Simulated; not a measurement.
# GaN (F-43m): Y_Ga, q = 0, part 2 of 2

One charge state (0) of a substitutional impurity in GaN (F-43m), run in a cell of 54 host atoms with 1 Ga taken out and 1 Y put in.

Plane-wave PAW DFT, r2SCAN; relaxation and single points of a defect supercell.

So far: Set-up; Relaxing the atoms, r2SCAN.

## (3) Levels and charges at this geometry

Level of this step: plane-wave PAW DFT, r2SCAN; single point of a neutral defect supercell on the structure relaxed with r2SCAN; PAW set soft_1.

This run also reports how far each state near the gap is spread.

The input, q0.point/input.yaml:

```yaml
crystal:
  checkpoint: "../q0.relax.run"
  host: checkpoint
basis:
  ecutwfc: 500
  xc_grid: 2
hamiltonian:
  xc: r2scan
  pseudopotentials: { kind: paw, paw: { folder: soft_1 } }
kpoints:
  mp_grid: { grid: [2, 2, 2], shift: [0.5, 0.5, 0.5] }
scf:
  occupations: { method: fixed }
  max_iter: 100
output:
  forces: true
  eigenvalues: true
  charged_corrections:
    epsilon: 6.0
    static_epsilon: 10.56
    defect_position: [0.333333, 0.666667, 0.666667]
  eigenstates: { localisation: true }
  populations: true
  band_densities: [{ bands: [v1, v1] }, { bands: [c1, c1] }]
  write_density: true
  write_potential: true
  volumetric_format: npy
checkpoint:
  read: "../q0.relax.run"
  write: "../q0.point.run"
  compress: false
  write_wavefunctions: false
  write_every: 100000
```

Started as:

```bash
> dft run input.yaml --threads 4 --pin off --max-ram 7536MiB --backend cpu --events-out ev --progress --plain --runs-dir out
```

Numbers of over 12 decimals in the logs are rounded to 6 here.

Log:

```text
[...]
Warning: at least one further symmetry operation maps every atom of the structure, as the run holds it, onto an atom to within 2.29e-5 (fractional), and is not used: no operation is sought that the atoms, as the run holds them, miss by more than 2.00e-5, [...]
crystal.checkpoint: the structure is that of <dir>, a `relax` run, at its step 5: its result, under r2scan at a charge of 0 e; 54 atoms read, 0 with a starting moment; crystal.structure_sha256 for this input is
[...]
Crystal: 54 atoms, lattice volume = 614.353 Å³
Basis set: ecut = 500 eV, 15593 PW (Γ), exchange–correlation on 144×144×144 points (8 copies of the dense FFT grid, shifted against one another)
Bands: 296, of which v1, the nominal top of the filled ones, is band 242 counted from 1 (241 counted from 0)
Symmetry: 1 space group operations
[...]
k-points: 4 of 8 (time reversal used)
[...]
Stability of the state it starts from, as read at its close in the unpolarized treatment: not read negative (Ritz values of 1 − χ₀K, real part plus size of imaginary part, from 1.1 to 1.5, by its mixing steps under no symmetry)
[...]
SCF iter   1: F=—  HF=-112832.111276 eV  |F-HF|=—  |Δ(HF+E_count)|=         —  Δρ=1.07e-6  dr2=8.22e-9  dr2_τ=4.99e-10  ethr=5.37e-12  ⟨swp⟩=3.0  Hψ=2923  notcnv=0
[...]
SCF iter   2: F=-112832.111276 eV  HF=-112832.111276 eV  |F-HF|=2.04e-10  |Δ(HF+E_count)|=  8.44e-10  Δρ=7.01e-7  dr2=3.71e-9  dr2_τ=5.15e-11  ethr=1.70e-12  ⟨swp⟩=5.8  Hψ=5332  notcnv=0
SCF 1 converged in 2 iterations: F = -112832.111276 eV  dr2 = 3.71e-9
[...]
SCF converged after 2 iterations
Free energy (F): -112832.111276 eV
[...]
Internal energy: -112832.111276 eV  (E = F + TS)
E sigma→0 (E₀):  -112832.111276 eV
Fermi energy:    9.575798 eV
[...]
--- Forces (eV/Å), atoms counted from 1 ---
  atom   1  Ga     0.00013815     0.00008589    -0.00015077
  atom   2  N      0.00066973    -0.00047355    -0.00016700
  [... 2 atoms left out ...]
  atom   5  Ga     0.00115842    -0.00046306    -0.00025878
  [... 12 atoms left out ...]
  atom  18  N     -0.00019502     0.00022513     0.00052429
  [... 2 atoms left out ...]
  atom  21  Ga    -0.00028570    -0.00039695     0.00095936
  [... 1 atom left out ...]
  atom  23  Ga     0.00074086     0.00090043     0.00058448
  [... 6 atoms left out ...]
  atom  30  N      0.00043592     0.00005175     0.00081313
  atom  31  Ga     0.00069296     0.00093607     0.00088594
  [... 2 atoms left out ...]
  atom  34  N      0.00035524     0.00024160     0.00003902
  atom  35  Y     -0.00058929    -0.00098858    -0.00171015
  atom  36  N      0.00099486     0.00071397     0.00077519
  [... 16 atoms left out ...]
  atom  53  Ga     0.00159232     0.00054900     0.00045872
  [... 1 atom left out ...]
  max |Σ_I F_I| component: 6.20e-3 eV/Å
--- Band table (eV) ---
[...]
[... further k-points left out ...]
--- Löwdin populations: 54 sites ---
  site symbol       q [e]
     0     Ga     12.1656
     1      N      5.8053
  [... 2 atoms left out ...]
     4     Ga     12.1777
  [... 12 atoms left out ...]
    17      N      5.8053
  [... 2 atoms left out ...]
    20     Ga     12.1777
  [... 1 atom left out ...]
    22     Ga     12.1775
  [... 6 atoms left out ...]
    29      N      5.8053
    30     Ga     12.1775
  [... 2 atoms left out ...]
    33      N      5.8053
    34      Y     10.0054
    35      N      5.8057
  [... 16 atoms left out ...]
    52     Ga     12.1775
  [... 1 atom left out ...]
  spilling = 0.001691 (of n_electrons = 484.000000)
--- Band densities, each state counted as filled ---
  window                                       electrons  max residual (eV)  cut levels
  bands: [v1, v1]                               2.000000             2.6e-9           1
  bands: [c1, c1]                               2.000000             8.0e-6           0
```

It took 59 s on 4 threads of Arm Neoverse V1, shared host; peak memory 4.3 GiB.

From eigenstates.tsv, first k-point; energies on the run's zero. The participation number counts the atoms that a state is spread over, of 54; bands count from 0.

| spin | band | energy (eV) | occupation | participation | largest share on | share |
| --- | --- | --- | --- | --- | --- | --- |
| both | 236 | 9.011 | 2.00 | 27.0 | N12 | 0.09 |
| both | 237 | 9.210 | 2.00 | 6.6 | N36 | 0.35 |
| both | 238 | 9.278 | 2.00 | 17.1 | N18 | 0.15 |
| both | 239 | 9.278 | 2.00 | 17.1 | N34 | 0.18 |
| both | 240 | 9.576 | 2.00 | 35.2 | N24 | 0.04 |
| both | 241 | 9.576 | 2.00 | 35.2 | N32 | 0.04 |
| both | 242 | 12.543 | 0.00 | 52.5 | N4 | 0.02 |
| both | 243 | 14.056 | 0.00 | 43.2 | Y35 | 0.07 |
| both | 244 | 14.240 | 0.00 | 43.7 | Y35 | 0.07 |
| both | 245 | 14.240 | 0.00 | 43.7 | Y35 | 0.07 |
| both | 246 | 14.360 | 0.00 | 50.1 | N10 | 0.03 |

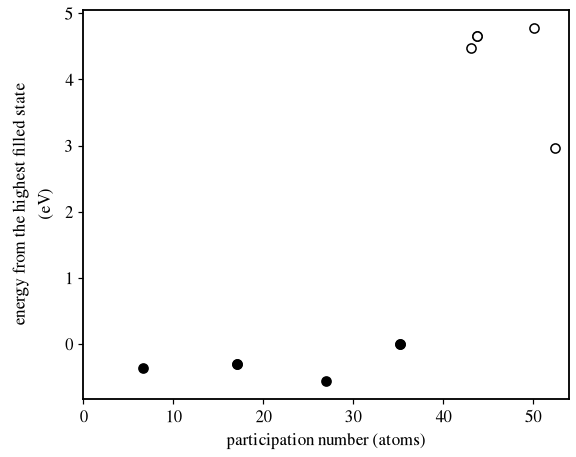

States next to the filling edge at the first k-point: energy against spread. Filled marks are occupied, open marks empty.

Under r2SCAN at the first k-point of a 2×2×2 shifted mesh, the highest filled state is spread over 35 of 54 atoms, and the lowest empty one, 2.97 eV above it, is spread over 52 of 54 atoms.

Valence electrons by atom (Löwdin), nearest atoms first, with the excess over far atoms of the same element, which can also hold differences between inequivalent host sites (the log counts sites from 0):

| atom | distance from the centre (Å) | electrons | excess |
| --- | --- | --- | --- |
| Y35 | 0.01 | 10.005 | - |
| N36 | 2.15 | 5.806 | -0.002 |
| N18 | 2.15 | 5.805 | -0.002 |
| N34 | 2.16 | 5.805 | -0.002 |
| N30 | 2.17 | 5.805 | -0.002 |
| Ga23 | 3.21 | 12.177 | 0.016 |
| Ga5 | 3.21 | 12.178 | 0.016 |
| Ga21 | 3.21 | 12.178 | 0.016 |

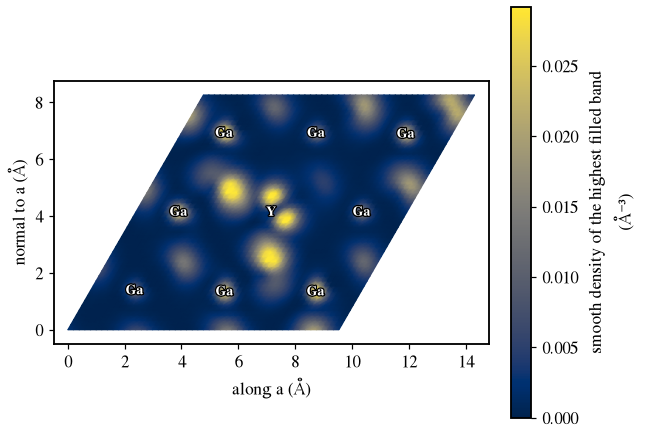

Smooth density of the highest filled band in the ac plane at fractional y = 0.667, through the centre, with atoms of Ga and Y within 0.45 Å of it.

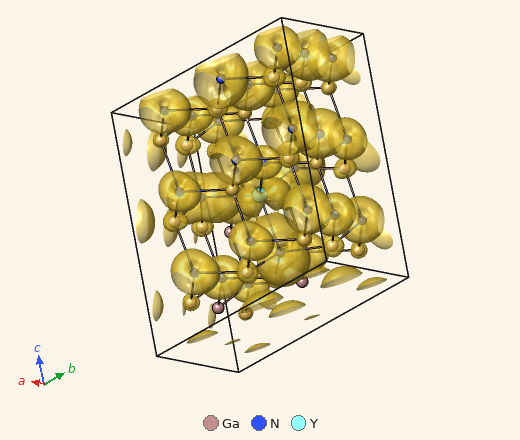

Surface of smooth density of the highest filled band = 0.0072 Å⁻³, which holds about 70 % of the integral of its size.

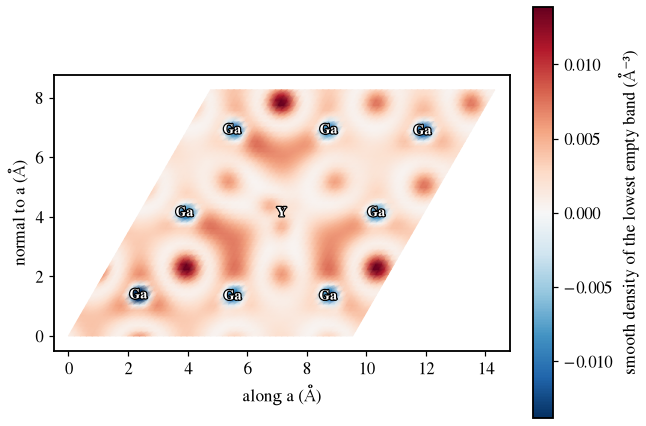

Smooth density of the lowest empty band in the ac plane at fractional y = 0.667, through the centre, with atoms of Ga and Y within 0.45 Å of it.

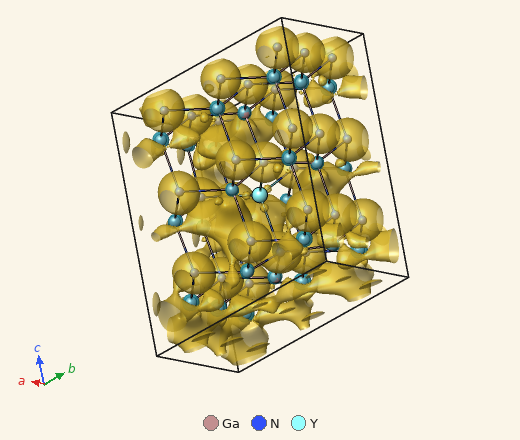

Surfaces of smooth density of the lowest empty band = ±0.0049 Å⁻³, which hold about 50 % of the integral of its size. The two colours are the two signs.

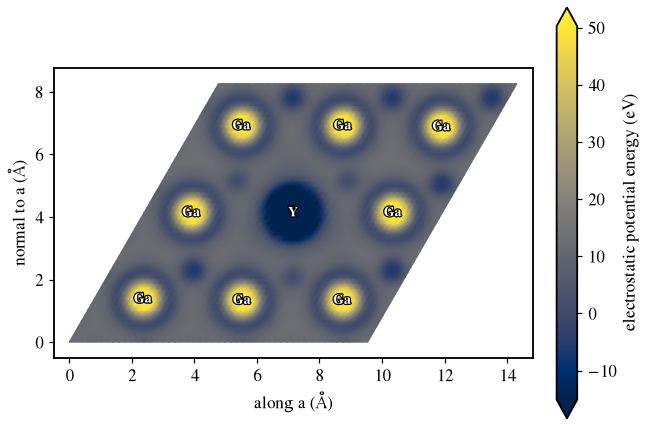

Electrostatic potential energy in the ac plane at fractional y = 0.667, through the centre, with atoms of Ga and Y within 0.45 Å of it. With pseudopotentials it is smooth inside the atoms' cores, unlike the true potential.

From the caveats of place-levels on the r2SCAN run of this state at a 2×2×2 shifted mesh, each cut to its opening words:

- charge 0: its alignment with the host at atomic sites is doubtful: the mean over the far sites moves by +0.1265 eV from their farther parts to their nearer, more than [...]

## (4) Summary of results

```
charge                                                                 : 0
total moment                                                           : none, the run has no spin polarisation
energy gained in the first finished relaxation of this state as set up : 4.02 eV, from the randomly displaced start
largest displacement from the ideal sites                              : 0.21 Å
neighbours of Y35                                                      : N 2.16, N 2.16, N 2.16, N 2.16, Ga 3.22, Ga 3.22, Ga 3.22, Ga 3.22, Ga 3.22, Ga 3.22, Ga 3.22, Ga 3.22, Ga 3.22, Ga 3.22 Å
move of Y35 off its site                                               : 0.00 Å
highest filled state at the first k-point                              : spread over 35 of 54 atoms
lowest empty state at the first k-point                                : 2.97 eV above it, spread over 52 of 54 atoms
```

What this shows: At charge 0 the cell relaxes by 4.02 eV from its start (a figure that depends in part on that start) in its first finished relaxation; after the last one (r2SCAN) atoms stand up to 0.21 Å from the ideal sites; at the first k-point the highest filled state is spread over 35 of 54 atoms and the lowest empty one lies 2.97 eV above it. place-levels (r2SCAN) holds charge 0 at 0 μB, and puts (+1/0) at -0.02 eV (with band filling) and (0/−1) at 2.20 eV (with band filling) above the valence top, with a gap of 2.17 eV. The energy fell by 4.024 eV from the randomly displaced start; against the sites as typed, N36 ends farthest off, by 0.21 Å, once the mean shift is taken out. Keep in mind: r2SCAN makes the gap too small and tends to spread out bound carriers.

[Logs are printed without paths, hosts, clocks, repeated set-up lines and the standing remarks that a program may print on its own settings, such as how far it seeks lower states.]

[Hosts, paths, dates, database ids (printed as entryN), source tags and the programs' standing remarks are cut or masked in the printed files.]

[A defect's name tells the site on which it was built; relaxed atoms can leave that site.]

[For some hosts the program warned that the k-mesh of the response run may be too coarse for force constants and the static dielectric constant; such warnings are not shown here.]
